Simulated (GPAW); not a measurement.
# Cost against accuracy in the optics of TiSe2

Settings are changed, step by step, from a base run on TiSe2. The cell comes from an older database entry, whose edges can differ from later determinations, mostly by under a per cent.

Method: DFT, PBE, plane-wave PAW (GPAW data sets), scalar-relativistic, RPA, optical limit, in GPAW 26.7.0.

## (1) The structure

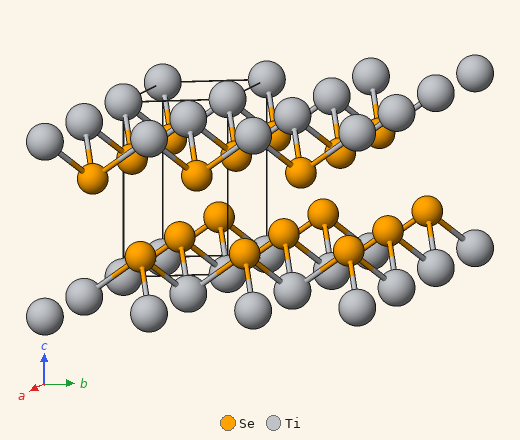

The starting structure, seen slightly off an axis (selenium orange, titanium light grey). 3×3×1 cells are drawn. Bonds to atoms that aren't drawn are left out. Some periodic images of atoms are drawn too.

## (2) Ground state

The self-consistent density comes first; it also tells whether there is a gap, which decides the occupations and the need for a Drude term.

This step: DFT, PBE, plane-wave PAW (GPAW data sets), scalar-relativistic, ground state (GPAW 26.7.0).

gs.py

```python
from ase import Atoms
from ase.dft.bandgap import bandgap
from gpaw import GPAW, PW, FermiDirac

atoms = Atoms(['Se', 'Se', 'Ti'],
              cell=[[3.536000000010, 0.000000000000, 0.000000000000],
                    [-1.768000000005, 3.062265827791, 0.000000000000],
                    [0.000000000000, 0.000000000000, 6.004000000000]],
              scaled_positions=[[0.666666666667, 0.333333333333, 0.744800000000],
                                [0.333333333333, 0.666666666667, 0.255200000000],
                                [0.000000000000, 0.000000000000, 0.000000000000]],
              pbc=[True, True, True])
atoms.calc = GPAW(mode=PW(500), xc='PBE', kpts={'size': (7, 7, 4), 'gamma': True},
                  occupations=FermiDirac(0.05), maxiter=150, txt='gs.txt')
print('energy (eV)', atoms.get_potential_energy())
print('Fermi level (eV)', atoms.calc.get_fermi_level())
print('valence electrons', atoms.calc.get_number_of_electrons())
print('gap (eV)', bandgap(atoms.calc, output=None)[0])
print('direct gap (eV)', bandgap(atoms.calc, direct=True, output=None)[0])
atoms.calc.write('gs.gpw')
```

Started as:

```console
> OMP_NUM_THREADS=1 python gs.py
```

Numbers of over 12 decimals in the logs are rounded to 6 here.

What it wrote:

```text
__  _  _
 | _ |_)|_||  |
 |__||  | ||/\| - 26.7.0

Versions:
  Python: 3.12.14
  ASE:    3.29.0
  Numpy:  2.5.5
  Scipy:  1.18.1
  Libxc:  7.0.0

Input parameters:
  mode=PW(ecut=500.0),
  kpts=MonkhorstPack(size=(7, 7, 4), gamma=True),
  maxiter=150,
  occupations=Occupations(name='fermi-dirac', width=0.05, fixmagmom=False),
  xc=XC(name='PBE')

Diagonalizing LCAO Hamiltonian
Converting LCAO to pw mode

            Se
[...]
| band index |      eig [eV] | occ [0-2] |
|          0 |       -51.243 |     2.000 |
|          1 |       -27.477 |     2.000 |
|          2 |       -27.468 |     2.000 |
[...]
|         16 |         9.667 |     0.000 |
|        ... |               |           |
|         18 |        12.189 |     0.000 |

No gap
No difference between direct/indirect transitions

--- standard output ---
energy (eV) -16.963292
Fermi level (eV) 6.361694
valence electrons 24.0
gap (eV) 0.0
direct gap (eV) 0.0
[key lines of the parts left out:]
Converged in 10 steps
Free energy:     -16.967792
dipole moment: (-5.637739, -9.764850, -19.145354)  # |e|*Ang
```

It took 11 s on 1 thread of Arm Neoverse V2, shared host; peak memory 0.16 GiB.

Read-outs, printed or worked out from the files:

* energy: -16.96 eV
* Fermi energy: 6.362 eV
* electrons: 24

There are states at the Fermi level within the smearing, so the occupations stay smeared and the carriers get a Drude term.

## (3) Bands for the response

The response needs many more empty bands than the density does.

This step: DFT, PBE, plane-wave PAW (GPAW data sets), scalar-relativistic, bands at fixed density (GPAW 26.7.0).

nscf.py

```python
from ase.dft.bandgap import bandgap
from gpaw import GPAW, FermiDirac

calc = GPAW('gs.gpw').fixed_density(kpts={'size': (10, 10, 5), 'gamma': True}, nbands=50, convergence={'bands': 44},
                                    occupations=FermiDirac(0.05), txt='nscf.txt')
print('gap (eV)', bandgap(calc, output=None)[0])
print('direct gap (eV)', bandgap(calc, direct=True, output=None)[0])
print('top band over the Fermi level (eV)', min(calc.get_eigenvalues(kpt=k)[43] for k in range(len(calc.get_ibz_k_points()))) - calc.get_fermi_level())
calc.write('full.gpw', mode='all')
```

Started as:

```console
> OMP_NUM_THREADS=1 python nscf.py
```

What it wrote:

```text
Diagonalizing LCAO Hamiltonian
Converting LCAO to pw mode
convergence criteria:
- Maximum integral of absolute [eigenst]ate change: 4e-08 eV^2 / valence electron
maximum number of iterations: 150

SCF iterations
|iter     |      energy | eigst |  dens |
|iter:   1||             | +3.48 |       |
|iter:   2||             | +2.13 |       |
|iter:   3||             | +1.17 |       |
[...]
|iter:  11||             | -6.33 |       |
|iter:  12||             | -7.13 |       |
|iter:  13||             | -7.70c|       |
SCF steps: 13
  __  _  _
 | _ |_)|_||  |
 |__||  | ||/\| - 26.7.0

Versions:
  Python: 3.12.14
  ASE:    3.29.0
  Numpy:  2.5.5
  Scipy:  1.18.1
  Libxc:  7.0.0

Input parameters:
  mode=PW(ecut=500.0),
  convergence={'bands': 44},
  gpts=array([20, 20, 32]),
  kpts=MonkhorstPack(size=(10, 10, 5), gamma=True),
  maxiter=150,
  nbands=50,
  occupations=Occupations(name='fermi-dirac', width=0.05, fixmagmom=False),
  parallel={},
  xc=XC(name='PBE')

--- standard output ---
gap (eV) 0.0
direct gap (eV) 0.0
top band over the Fermi level (eV) 26.139719
```

It took 72 s on 1 thread; peak memory 0.25 GiB.

## (4) Dielectric function, RPA

Transitions between filled and empty bands, summed over the zone, give the optical response, so mesh, band count and broadening shape it.

The induced potential is part of this response.

This step: DFT, PBE, plane-wave PAW (GPAW data sets), scalar-relativistic, RPA, optical limit (GPAW 26.7.0).

df.py

```python
from gpaw.response.df import DielectricFunction

df = DielectricFunction('full.gpw', frequencies={'type': 'nonlinear', 'domega0': 0.03, 'omega2': 8},
                        ecut=60,
                        eta=0.2,
                        nbands=44,
                        rate=0.1,
                        txt='df.txt')
for direction in ['x', 'z']:
    df.get_dielectric_function(xc='RPA', direction=direction, filename=f'df_{direction}.csv')
```

Started as:

```console
> OMP_NUM_THREADS=1 python df.py
```

What it wrote:

```text
Using integrator: PointIntegrator
NonLinearFrequencyDescriptor(from 0.000 to 89.005 eV, 530 points)
Nonperiodic BCs:  [False False False]
Using integrator: PointIntegrator
NonLinearFrequencyDescriptor(from 0.000 to 89.005 eV, 530 points)
Nonperiodic BCs:  [False False False]
Using integrator: PointIntegrator

Calculating chi0 body with:
    Ground state adapter containing:
    Number of spins: 1
    Number of kpoints: 500
    Number of irreducible kpoints: 58
    Number of completely occupied states: 9
    Number of partially occupied states: 15

[...]
Integral kind: spectral function wings

Calculating drude chi0 with:
    Number of frequency points:530
    Plasma frequency decay rate: 0.1 eV

    Ground state adapter containing:
    Number of spins: 1
    Number of kpoints: 500
    Number of irreducible kpoints: 58
    Number of completely occupied states: 9
    Number of partially occupied states: 15

Symmetries of q_c:
    Direct symmetries (Uq -> q): 12
    Indirect symmetries (TUq -> q): 0
In total 12 allowed symmetries.

58 groups of equivalent kpoints. 88.4% reduction.

Integral kind: intraband
Plasma frequency:
[[1.01-0.j 0.  +0.j 0.  +0.j]
 [0.  +0.j 1.01-0.j 0.  +0.j]
 [0.  +0.j 0.  +0.j 0.76-0.j]]
```

It took 15 s on 1 thread; peak memory 0.34 GiB.

The Im ε has structure finer than the step of the table below, so its rows give means over 1 eV, whole bins alone (the curve runs from 0.305 to 21.9 eV). Peaks (eV: height): E ∥ x 1.1: 25.7; E ∥ z 0.8: 4.88, 1.6: 5.70, 5.2: 5.23, 8.5: 6.66.

Sum at mesh points, not converged in k. Im ε against photon energy; means over each step:

```
photon energy (eV)  E ∥ x  E ∥ z
                 1   21.5   4.45
                 2   10.9   4.29
                 3   8.63   4.24
                 4   8.92   4.68
                 5   6.59   4.99
                 6   3.77   3.97
                 7   2.35   3.61
                 8   3.37   5.05
                 9   4.01   5.59
                10   3.31   3.35
                11   2.36   2.87
                12   2.07   2.28
                13   1.62   2.06
                14   1.47   1.78
                15   1.14   1.37
                16  0.920  0.972
                17  0.834  0.778
                18  0.659  0.699
                19  0.491  0.612
                20  0.397  0.458
                21  0.363  0.369
```

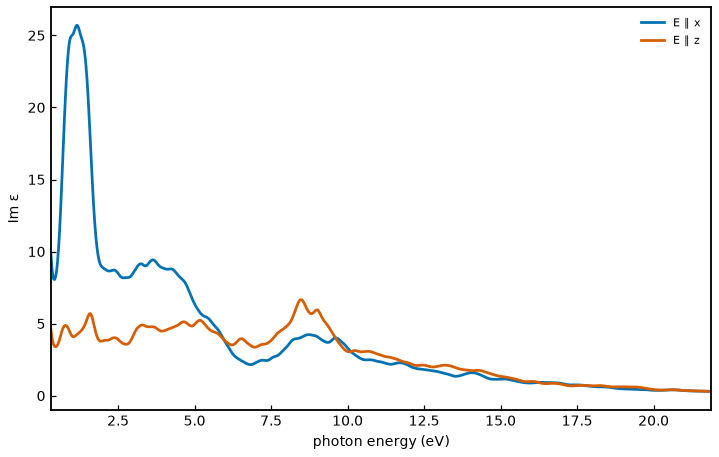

Im ε against photon energy.

## (5) ALDA kernel

The adiabatic LDA kernel adds short-range exchange and correlation to the response; in crystals it binds no excitons.

This step: DFT, PBE, plane-wave PAW (GPAW data sets), scalar-relativistic, linear-response TDDFT with the ALDA kernel, optical limit (GPAW 26.7.0).

df.py: that of step 4 with these lines changed.

```diff
@@ -9,2 +9,2 @@
 for direction in ['x', 'z']:
-    df.get_dielectric_function(xc='RPA', direction=direction, filename=f'df_{direction}.csv')
+    df.get_dielectric_function(xc='ALDA', direction=direction, filename=f'df_{direction}.csv')
```

Started as:

```console
> OMP_NUM_THREADS=1 python df.py
```

What it wrote:

```text
Using integrator: PointIntegrator
NonLinearFrequencyDescriptor(from 0.000 to 89.005 eV, 530 points)
Nonperiodic BCs:  [False False False]
Using integrator: PointIntegrator
NonLinearFrequencyDescriptor(from 0.000 to 89.005 eV, 530 points)
Nonperiodic BCs:  [False False False]
Using integrator: PointIntegrator

Calculating chi0 body with:
    Ground state adapter containing:
    Number of spins: 1
    Number of kpoints: 500
    Number of irreducible kpoints: 58
    Number of completely occupied states: 9
    Number of partially occupied states: 15

[...]
Integral kind: spectral function wings

Calculating drude chi0 with:
    Number of frequency points:530
    Plasma frequency decay rate: 0.1 eV

    Ground state adapter containing:
    Number of spins: 1
    Number of kpoints: 500
    Number of irreducible kpoints: 58
    Number of completely occupied states: 9
    Number of partially occupied states: 15

Symmetries of q_c:
    Direct symmetries (Uq -> q): 12
    Indirect symmetries (TUq -> q): 0
In total 12 allowed symmetries.

58 groups of equivalent kpoints. 88.4% reduction.

Integral kind: intraband
Plasma frequency:
[[1.01-0.j 0.  +0.j 0.  +0.j]
 [0.  +0.j 1.01-0.j 0.  +0.j]
 [0.  +0.j 0.  +0.j 0.76-0.j]]
```

The job ended after 21 s (1 thread; peak memory 0.71 GiB).

The runs together, line E ∥ x. The Im ε, E ∥ x by photon energy; read off at these points:

```
photon energy (eV)  base run  ALDA kernel
               1.0      25.0         25.4
               1.1      25.5         25.8
               2.0      8.89         8.81
               3.0      8.54         8.89
               4.0      8.83         9.33
               5.0      6.37         6.34
               6.0      3.73         3.71
               7.0      2.29         2.37
               8.0      3.36         3.64
               8.7      4.24         4.51
               9.0      4.11         4.29
              10.0      3.31         3.35
              11.0      2.38         2.49
              12.0      2.09         2.15
              13.0      1.65         1.69
              14.0      1.59         1.67
              15.0      1.15         1.18
              16.0     0.885        0.942
              17.0     0.847        0.798
              18.0     0.641        0.595
              19.0     0.477        0.441
              20.0     0.377        0.351
              21.0     0.360        0.332
```

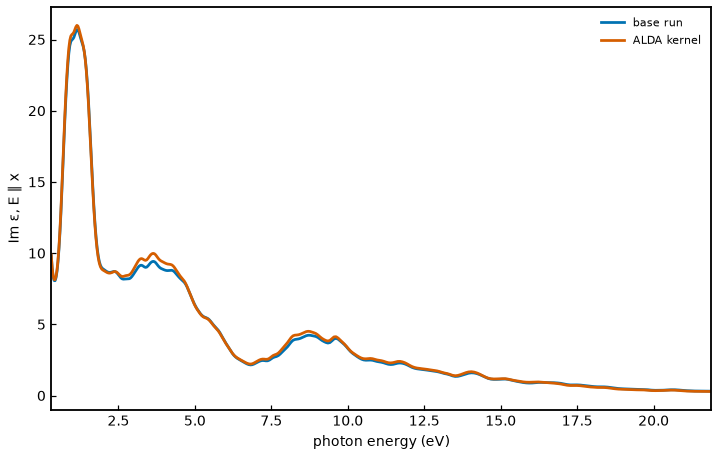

Im ε, E ∥ x against photon energy.

The Im ε, E ∥ x (base run) has its highest peak at 1.14 eV.

## (6) What came out

In words: The carriers' damping of 0.1 eV is typed, not computed; it shapes the response at the lowest energies. The run has no spin polarisation; magnetic order or correlation, untested here, could change the spectrum. In this version of GPAW the matrix elements of the optical limit are incomplete, which can lower ε − 1 by up to a tenth where first-row anions or d states rule, and shift it by more in d metals. GPAW's carrier term has the form −ωp²/(ω + i·rate)², which damps like twice the rate and fails at low energy, so the curves leave the lowest energies out. In the base run the sum runs over mesh points 0.21 Å⁻¹ apart with no interpolation, so peaks are partly noise of the mesh, and the Drude plasma energy, a sum over the Fermi surface, isn't converged.

[Machine, clock and banner lines and Python warnings are left out of the logs.]

[Logs are printed without paths, hosts, clocks, repeated set-up lines and the standing remarks that a program may print on its own settings, such as how far it seeks lower states.]

[Hosts, paths, dates, database ids (printed as entryN), source tags and the programs' standing remarks are cut or masked in the printed files.]
